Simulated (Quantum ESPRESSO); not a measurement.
# CaF2 (Fluorite): zone-centre phonons, part 2 of 2

Aim: the zone-centre modes of CaF2 (Fluorite).

Quantum ESPRESSO 7.5; DFT LDA, scalar-relativistic, plane waves, PseudoDojo norm-conserving pseudopotentials.

So far. Step 2 (A probe with smearing): A gap of 6.9 eV opens on this mesh, so the crystal is taken as an insulator; the start stands at -6.7 GPa. Step 4 (Self-consistent run for the response): The cell stands at -0.009 GPa, close enough for phonons. The relaxed cell has a = 5.320 Å (conventional setting).

### 5. Zone-centre response

At q = 0 one unit cell holds all displacements; symmetry groups them into irreducible representations that are solved one by one. The response to a field gives ε∞ and the Born charges, which polar modes need.

File ph.in:

```
phonons
 &inputph
    prefix='x',
    outdir='./tmp',
    fildyn='g.dyn',
    tr2_ph=1.0d-18,
    epsil=.true.,
 /
0.000000000000 0.000000000000 0.000000000000
```

Started as:

```console
OMP_NUM_THREADS=1 mpirun -n 4 ph.x -nk 4 -in ph.in > ph.out
```

The program printed:

```text
[banners, grids, parts of the stress and lines that vanish by symmetry left out]
[banner, memory and clock lines left out]
Program PHONON v.7.5

     ./tmp/x.save/

     IMPORTANT: XC functional enforced from input :
     Exchange-correlation= PW
                           (   1   4   0   0   0   0   0)
     Any further DFT definition will be discarded
     Please, verify this is what you really want

     G-vector sticks info

     Reading collected, re-writing distributed wavefunctions in ./tmp/

     Number and degeneracy of irreps per q-point
       N         xq(1)         xq(2)         xq(3)   N irreps
       1   0.000000000   0.000000000   0.000000000       3
        3   3   3

     Calculation of q =    0.0000000   0.0000000   0.0000000

     phonons

     bravais-lattice index     =            0
     lattice parameter (alat)  =       7.1094  a.u.
     unit-cell volume          =     254.0837 (a.u.)^3
     number of atoms/cell      =            3
     number of atomic types    =            2
     kinetic-energy cut-off    =      92.0000  Ry
     charge density cut-off    =     368.0000  Ry
     convergence threshold     =      1.0E-18
     beta                      =       0.7000
     number of iterations used =            4
     Exchange-correlation= PW
                           (   1   4   0   0   0   0   0)

     celldm(1)=    7.10936  celldm(2)=    0.00000  celldm(3)=    0.00000
     celldm(4)=    0.00000  celldm(5)=    0.00000  celldm(6)=    0.00000

     crystal axes: (cart. coord. in units of alat)
               a(1) = ( -0.7071  0.0000  0.7071 )
               a(2) = (  0.0000  0.7071  0.7071 )
               a(3) = ( -0.7071  0.7071  0.0000 )

     reciprocal axes: (cart. coord. in units 2 pi/alat)
               b(1) = ( -0.7071 -0.7071  0.7071 )
               b(2) = (  0.7071  0.7071  0.7071 )
               b(3) = ( -0.7071  0.7071 -0.7071 )

     Atoms inside the unit cell:

     Cartesian axes

     site n.  atom      mass           positions (alat units)
        1  Ca     40.0780   tau(    1) = (    0.00000    0.00000    0.00000  )
        2  F      18.9984   tau(    2) = (   -1.06066    1.06066    1.06066  )
        3  F      18.9984   tau(    3) = (   -0.35355    0.35355    0.35355  )

     Computing dynamical matrix for
                    q = (   0.0000000   0.0000000   0.0000000 )

     49 Sym.Ops. (with q -> -q+G )

     G cutoff =  471.1392  (  30395 G-vectors)     FFT grid: ( 45, 45, 45)
     number of k points=    29
                       cart. coord. in units 2pi/alat
        k(    1) = (   0.0000000   0.0000000   0.0000000), wk =   0.0039062
        k(    2) = (  -0.0883883   0.0883883  -0.0883883), wk =   0.0312500
        k(    3) = (  -0.1767767   0.1767767  -0.1767767), wk =   0.0312500
        [... further k-points left out ...]

     PseudoPot. # 1 for Ca read from file:
     ./pseudo/Ca.upf
     Pseudo is Norm-conserving + core correction, Zval = 10.0
     Using radial grid of 1724 points,  6 beta functions with:
                l(1) =   0
                l(2) =   0
                l(3) =   1
                l(4) =   1
                l(5) =   2
                l(6) =   2

     PseudoPot. # 2 for F  read from file:
     ./pseudo/F.upf
     Pseudo is Norm-conserving + core correction, Zval =  7.0
     Using radial grid of  824 points,  5 beta functions with:
                l(1) =   0
                l(2) =   0
                l(3) =   1
                l(4) =   1
                l(5) =   2

     Mode symmetry, O_h (m-3m)  point group:

     Electric field:
     Dielectric constant
     Born effective charges as d Force / d E

     Atomic displacements:
     There are    3 irreducible representations

     Representation     1      3 modes -  To be done

     Representation     2      3 modes -  To be done

     Representation     3      3 modes -  To be done

     Alpha used in Ewald sum =   2.8000

     Electric Fields Calculation

      iter #   1   av.it.:   6.8
      thresh= 1.000E-02 alpha_mix =  0.700 |ddv_scf|^2 =  2.110E-08

      iter #   2   av.it.:  13.2
      thresh= 1.452E-05 alpha_mix =  0.700 |ddv_scf|^2 =  2.921E-09

      iter #   3   av.it.:  12.7
      thresh= 5.404E-06 alpha_mix =  0.700 |ddv_scf|^2 =  4.221E-11

      iter #   4   av.it.:  13.1
      thresh= 6.497E-07 alpha_mix =  0.700 |ddv_scf|^2 =  8.182E-13

      iter #   5   av.it.:  12.6
      thresh= 9.045E-08 alpha_mix =  0.700 |ddv_scf|^2 =  1.549E-14

      iter #   6   av.it.:  12.9
      thresh= 1.245E-08 alpha_mix =  0.700 |ddv_scf|^2 =  3.284E-17

      iter #   7   av.it.:  12.4
      thresh= 5.731E-10 alpha_mix =  0.700 |ddv_scf|^2 =  1.498E-18

      iter #   8   av.it.:  12.6
      thresh= 1.224E-10 alpha_mix =  0.700 |ddv_scf|^2 =  8.371E-21

     End of electric fields calculation

          Dielectric constant in cartesian axis

          (       2.364581581      -0.000000000       0.000000000 )
          (      -0.000000000       2.364581581       0.000000000 )
          (       0.000000000       0.000000000       2.364581581 )

          Effective charges (d Force / dE) in cartesian axis without acoustic sum rule applied (asr)

           atom    1  Ca    Mean Z*:        2.38211
      Ex  (        2.38211        0.00000        0.00000 )
      Ey  (        0.00000        2.38211       -0.00000 )
      Ez  (        0.00000       -0.00000        2.38211 )
           atom    2  F     Mean Z*:       -1.19095
      Ex  (       -1.19095        0.00000       -0.00000 )
      Ey  (       -0.00000       -1.19095        0.00000 )
      Ez  (       -0.00000        0.00000       -1.19095 )
           atom    3  F     Mean Z*:       -1.19095
      Ex  (       -1.19095        0.00000       -0.00000 )
      Ey  (       -0.00000       -1.19095        0.00000 )
      Ez  (       -0.00000        0.00000       -1.19095 )

          Effective charges Sum: Mean:        0.00020
              0.00020        0.00000       -0.00000
              0.00000        0.00020        0.00000
             -0.00000        0.00000        0.00020

          Effective charges (d Force / dE) in cartesian axis with asr applied:
           atom    1  Ca    Mean Z*:        2.38204
      E*x (        2.38204        0.00000        0.00000 )
      E*y (        0.00000        2.38204       -0.00000 )
      E*z (        0.00000       -0.00000        2.38204 )
           atom    2  F     Mean Z*:       -1.19102
      E*x (       -1.19102       -0.00000       -0.00000 )
      E*y (       -0.00000       -1.19102        0.00000 )
      E*z (       -0.00000        0.00000       -1.19102 )
           atom    3  F     Mean Z*:       -1.19102
      E*x (       -1.19102       -0.00000       -0.00000 )
      E*y (       -0.00000       -1.19102        0.00000 )
      E*z (       -0.00000        0.00000       -1.19102 )

     Representation #   1 modes #   1   2   3

     Self-consistent Calculation

      iter #   1   av.it.:   7.8
      thresh= 1.000E-02 alpha_mix =  0.700 |ddv_scf|^2 =  9.053E-07

      iter #   2   av.it.:  12.9
      thresh= 9.515E-05 alpha_mix =  0.700 |ddv_scf|^2 =  6.000E-09

      iter #   3   av.it.:  13.1
      thresh= 7.746E-06 alpha_mix =  0.700 |ddv_scf|^2 =  2.560E-11

      iter #   4   av.it.:  13.2
      thresh= 5.059E-07 alpha_mix =  0.700 |ddv_scf|^2 =  3.073E-13

      iter #   5   av.it.:  12.9
      thresh= 5.544E-08 alpha_mix =  0.700 |ddv_scf|^2 =  2.386E-16

      iter #   6   av.it.:  12.8
      thresh= 1.545E-09 alpha_mix =  0.700 |ddv_scf|^2 =  9.112E-18

[...]
End of self-consistent calculation

     Convergence has been achieved

     Representation #   2 modes #   4   5   6

     Self-consistent Calculation

[...]
End of self-consistent calculation

     Convergence has been achieved

     Representation #   3 modes #   7   8   9

     Self-consistent Calculation

      iter #   1   av.it.:   7.3
      thresh= 1.000E-02 alpha_mix =  0.700 |ddv_scf|^2 =  8.707E-07

      iter #   2   av.it.:  12.9
      thresh= 9.331E-05 alpha_mix =  0.700 |ddv_scf|^2 =  1.119E-07

      iter #   3   av.it.:  12.7
      thresh= 3.345E-05 alpha_mix =  0.700 |ddv_scf|^2 =  8.976E-10

      iter #   4   av.it.:  12.5
      thresh= 2.996E-06 alpha_mix =  0.700 |ddv_scf|^2 =  3.576E-12

      iter #   5   av.it.:  12.8
      thresh= 1.891E-07 alpha_mix =  0.700 |ddv_scf|^2 =  1.037E-14

      iter #   6   av.it.:  12.8
      thresh= 1.018E-08 alpha_mix =  0.700 |ddv_scf|^2 =  1.141E-16

      iter #   7   av.it.:  13.3
      thresh= 1.068E-09 alpha_mix =  0.700 |ddv_scf|^2 =  3.139E-19

     End of self-consistent calculation

     Convergence has been achieved

     Number of q in the star =    1
     List of q in the star:
          1   0.000000000   0.000000000   0.000000000

          Dielectric constant in cartesian axis

          (       2.364581581      -0.000000000       0.000000000 )
          (      -0.000000000       2.364581581       0.000000000 )
          (       0.000000000       0.000000000       2.364581581 )

          Effective charges (d Force / dE) in cartesian axis without acoustic sum rule applied (asr)

           atom    1  Ca    Mean Z*:        2.38211
      Ex  (        2.38211        0.00000        0.00000 )
      Ey  (        0.00000        2.38211       -0.00000 )
      Ez  (        0.00000       -0.00000        2.38211 )
           atom    2  F     Mean Z*:       -1.19095
      Ex  (       -1.19095        0.00000       -0.00000 )
      Ey  (       -0.00000       -1.19095        0.00000 )
      Ez  (       -0.00000        0.00000       -1.19095 )
           atom    3  F     Mean Z*:       -1.19095
      Ex  (       -1.19095        0.00000       -0.00000 )
      Ey  (       -0.00000       -1.19095        0.00000 )
      Ez  (       -0.00000        0.00000       -1.19095 )

          Effective charges Sum: Mean:        0.00020
              0.00020        0.00000       -0.00000
              0.00000        0.00020        0.00000
             -0.00000        0.00000        0.00020

          Effective charges (d Force / dE) in cartesian axis with asr applied:
           atom    1  Ca    Mean Z*:        2.38204
      E*x (        2.38204        0.00000        0.00000 )
      E*y (        0.00000        2.38204       -0.00000 )
      E*z (        0.00000       -0.00000        2.38204 )
           atom    2  F     Mean Z*:       -1.19102
      E*x (       -1.19102       -0.00000       -0.00000 )
      E*y (       -0.00000       -1.19102        0.00000 )
      E*z (       -0.00000        0.00000       -1.19102 )
           atom    3  F     Mean Z*:       -1.19102
      E*x (       -1.19102       -0.00000       -0.00000 )
      E*y (       -0.00000       -1.19102        0.00000 )
      E*z (       -0.00000        0.00000       -1.19102 )

     Diagonalizing the dynamical matrix

     q = (    0.000000000   0.000000000   0.000000000 )

 **************************************************************************
     freq (    1) =      -0.083441 [THz] =      -2.783301 [cm-1]
     freq (    2) =      -0.083441 [THz] =      -2.783301 [cm-1]
     freq (    3) =      -0.083441 [THz] =      -2.783301 [cm-1]
     freq (    4) =       8.358691 [THz] =     278.815913 [cm-1]
     freq (    5) =       8.358691 [THz] =     278.815913 [cm-1]
     freq (    6) =       8.358691 [THz] =     278.815913 [cm-1]
     freq (    7) =      10.180010 [THz] =     339.568575 [cm-1]
     freq (    8) =      10.180010 [THz] =     339.568575 [cm-1]
     freq (    9) =      10.180010 [THz] =     339.568575 [cm-1]
 **************************************************************************

     Mode symmetry, O_h (m-3m)  point group:

     freq (   1-   3) =         -2.8  [cm-1]   --> T_1u G_15  G_4- I
     freq (   4-   6) =        278.8  [cm-1]   --> T_1u G_15  G_4- I
     freq (   7-   9) =        339.6  [cm-1]   --> T_2g G_25' G_5+ R
```

Run time: 4.6 min. Hardware: 4 MPI ranks of Arm Neoverse V1, shared host; 18 min of CPU time.

This step gave:

* miss of the charge sum rule: 2.10e-4 e
* largest acoustic frequency at the zone centre before the sum rule: -2.78 cm⁻¹
* highest optical zone-centre mode (no LO-TO term): 339.6 cm⁻¹
* lowest optical zone-centre mode: 278.8 cm⁻¹
* mean high-frequency dielectric constant: 2.365
* largest Born charge in size (third of the trace): 2.382 e

Born charge (rows field, columns displacement), before the sum rule (e), principal values of the symmetric part by kind of site:

| atom | atoms with these values | low | middle | high | mean |
| --- | --- | --- | --- | --- | --- |
| Ca1 | 1 | 2.38 | 2.38 | 2.38 | 2.38 |
| F2 | 2 | -1.19 | -1.19 | -1.19 | -1.19 |

In full for Ca1:

```
2.38 0.00 0.00
0.00 2.38 0.00
0.00 0.00 2.38
```

High-frequency dielectric tensor:

```
2.36 0.00 0.00
0.00 2.36 0.00
0.00 0.00 2.36
```

The acoustic modes at Γ come out as far as 2.8 cm⁻¹ from zero, where they should vanish, a small numerical error; the Born charges miss their sum rule by 2.1e-4 e, which is good.

### 6. Zone-centre analysis

A rigid shift of the crystal must cost nothing, but grids and finite bases break this; the acoustic sum rule is imposed before the matrix is diagonalised again. With Born charges the intensities follow, and the static dielectric tensor.

File dynmat.in:

```
 &input
    fildyn='g.dyn',
    asr='simple',
    fileig='dynmat.eig',
    lperm=.true.,
 /
```

Started as:

```console
dynmat.x -in dynmat.in > dynmat.out
```

The program printed:

```text
[banner, memory and clock lines left out]
Program DYNMAT v.7.5

     Reading Dynamical Matrix from file g.dyn
     ...Force constants read
     ...epsilon and Z* read
     A direction for q was not specified:TO-LO splitting will be absent

     Polarizability (A^3 units)
     multiply by 0.687351 for Clausius-Mossotti correction
         4.088555   -0.000000    0.000000
        -0.000000    4.088555    0.000000
         0.000000    0.000000    4.088555

     IR activities are in (D/A)^2/amu units

# mode   [cm-1]    [THz]      IR
    1     -0.00   -0.0000    0.0000
    2     -0.00   -0.0000    0.0000
    3     -0.00   -0.0000    0.0000
    4    278.83    8.3591    6.7116
    5    278.83    8.3591    6.7116
    6    278.83    8.3591    6.7116
    7    339.59   10.1806    0.0000
    8    339.59   10.1806    0.0000
    9    339.59   10.1806    0.0000

Electronic dielectric permittivity tensor (relative, adimensional)
         2.364582   -0.000000    0.000000
        -0.000000    2.364582    0.000000
         0.000000    0.000000    2.364582

 ... with zone-center polar mode contributions
         7.254690    0.000000    0.000000
         0.000000    7.254690   -0.000000
         0.000000   -0.000000    7.254690

[end of the log left out, with the tail of the file of modes that dynmat.x writes under the same name]
```

It took 0.46 s on 1 thread.

Read from the output:

```
mean static dielectric constant : 7.255
```

Unit eigenvectors of the mass-weighted matrix after the sum rule; no LO-TO term. The modes at Γ (shares of kinetic energy by element, %):

| mode | frequency (cm⁻¹) | symmetry | Ca % | F % |
| --- | --- | --- | --- | --- |
| 1 | 0.0 | acoustic | 51 | 49 |
| 2 | 0.0 | acoustic | 51 | 49 |
| 3 | 0.0 | acoustic | 51 | 49 |
| 4 | 278.8 | T1u | 49 | 51 |
| 5 | 278.8 | T1u | 49 | 51 |
| 6 | 278.8 | T1u | 49 | 51 |
| 7 | 339.6 | T2g | 0 | 100 |
| 8 | 339.6 | T2g | 0 | 100 |
| 9 | 339.6 | T2g | 0 | 100 |

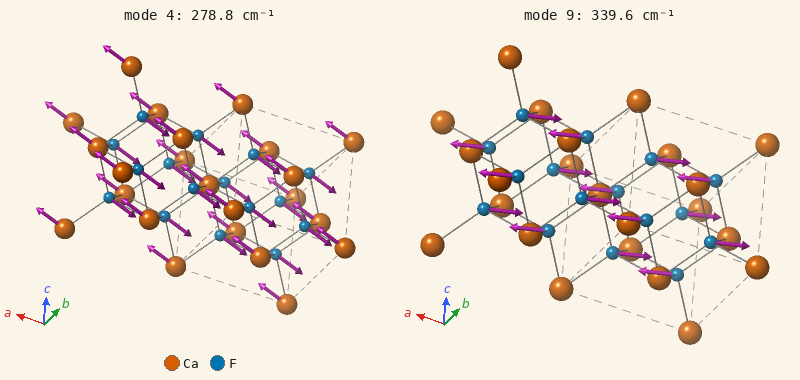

Displacement patterns of modes 4 and 9 at Γ; arrows are exaggerated. 2×1×1 conventional cells are drawn. Some periodic images of atoms are drawn too.

Degenerate modes summed, no LO-TO term. Infrared lines, with heights relative to the strongest:

| position (cm⁻¹) | lines merged | label | IR intensity, relative |
| --- | --- | --- | --- |
| 279 | 3 | T1u | 100 |
| 340 | 3 | T2g | 0.0 |

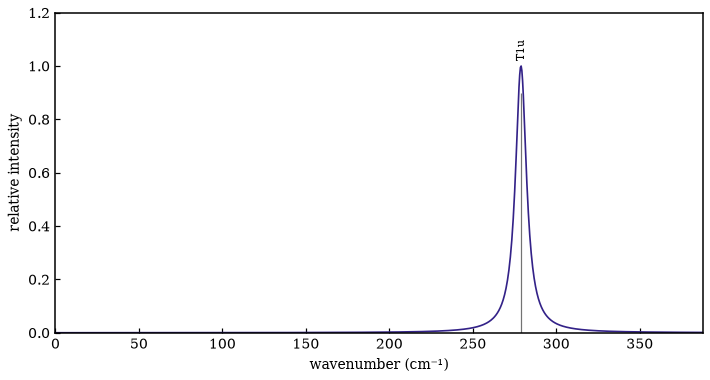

The infrared spectrum, broadened with Lorentzians of width 8 cm⁻¹; bars mark the lines.

Static dielectric tensor (ions relaxed, fixed cell):

```
7.25 0.00 0.00
0.00 7.25 0.00
0.00 0.00 7.25
```

The rule moves no optical mode by more than 0.1 cm⁻¹.

### 7. The LO-TO splitting (1 0 0)

A longitudinal polar mode sets up a macroscopic field that stiffens it; the term hangs on the direction from which q goes to zero.

File dynmat.in:

```
 &input
    fildyn='g.dyn',
    asr='simple',
    fileig='dynmat.eig',
    q(1)=1.0,
    q(2)=0.0,
    q(3)=0.0,
 /
```

Started as:

```console
dynmat.x -in dynmat.in > dynmat.out
```

The program printed:

```text
[banner, memory and clock lines left out]
Program DYNMAT v.7.5

     Reading Dynamical Matrix from file g.dyn
     ...Force constants read
     ...epsilon and Z* read

     Polarizability (A^3 units)
     multiply by 0.687351 for Clausius-Mossotti correction
         4.088555   -0.000000    0.000000
        -0.000000    4.088555    0.000000
         0.000000    0.000000    4.088555

     IR activities are in (D/A)^2/amu units

# mode   [cm-1]    [THz]      IR
    1     -0.00   -0.0000    0.0000
    2      0.00    0.0000    0.0000
    3      0.00    0.0000    0.0000
    4    278.83    8.3591    6.7116
    5    278.83    8.3591    6.7116
    6    339.59   10.1806    0.0000
    7    339.59   10.1806    0.0000
    8    339.59   10.1806    0.0000
    9    488.40   14.6418    6.7116

[end of the log left out, with the tail of the file of modes that dynmat.x writes under the same name]
```

It took 0.46 s on 1 thread.

This step gave:

| Property | Result |
| --- | --- |
| highest mode moved by the LO-TO term | 488.4 cm⁻¹ |

Zone-centre frequencies as printed; negative means imaginary. Modes:

| mode | frequency (cm⁻¹) |
| --- | --- |
| 1 | 0 |
| 2 | 0 |
| 3 | 0 |
| 4 | 278.8 |
| 5 | 278.8 |
| 6 | 339.6 |
| 7 | 339.6 |
| 8 | 339.6 |
| 9 | 488.4 |

The field moves one mode, from 279 to 488 cm⁻¹; the others stay.

### 8. What came out

* space group after relaxation: Fm-3m
* volume per atom: 12.6 Å³
* gap on the k-mesh: 7.43 eV
* highest optical zone-centre mode (no LO-TO term): 339.6 cm⁻¹
* lowest optical zone-centre mode: 278.8 cm⁻¹
* highest mode moved by the LO-TO term: 488.4 cm⁻¹
* mean high-frequency dielectric constant: 2.36
* largest Born charge in size (third of the trace): 2.38 e
* mean static dielectric constant: 7.25
* imaginary optical modes at the zone centre (no q mesh in this session): none

**Reading.** At the LDA level the optical modes of CaF2 (Fluorite) at the zone centre (no LO-TO term) run from 279 to 340 cm⁻¹. Along the directions run, the highest mode that the macroscopic field moves lies at 488 cm⁻¹. Lattice motion raises the mean dielectric constant from 2.365 to 7.255. The Born charge of Ca is 2.382 e against a formal charge of +2, somewhat above it. Of the 6 optical modes, 3 are infrared active alone and 3 are Raman active alone; inversion symmetry keeps the two sets apart. These are harmonic frequencies at zero temperature: anharmonic shifts and linewidths and thermal expansion are left out.

Computed beside measured:

```
                                       quantity  measured  LDA PseudoDojo norm-conserving, Quantum ESPRESSO
static dielectric constant (mean of the tensor)     6.483                                    7.25 (+11.9 %)
```

Measured values from arxiv:1209.0110 (2012).

How well it matches: The static dielectric constant is off by +11.9 %: fair agreement. The grades are ours: good and fair within 10 and 25 % for the static dielectric constant. Zero-point motion and thermal expansion (measured at up to 15 K) are not in the computed static dielectric constant.

[Host names and launcher messages were left out of these logs when they were recorded.]

[Logs are printed without paths, hosts, clocks, repeated set-up lines and the standing remarks that a program may print on its own settings, such as how far it seeks lower states.]

[Hosts, paths, dates, database ids (printed as entryN), source tags and the programs' standing remarks are cut or masked in the printed files.]
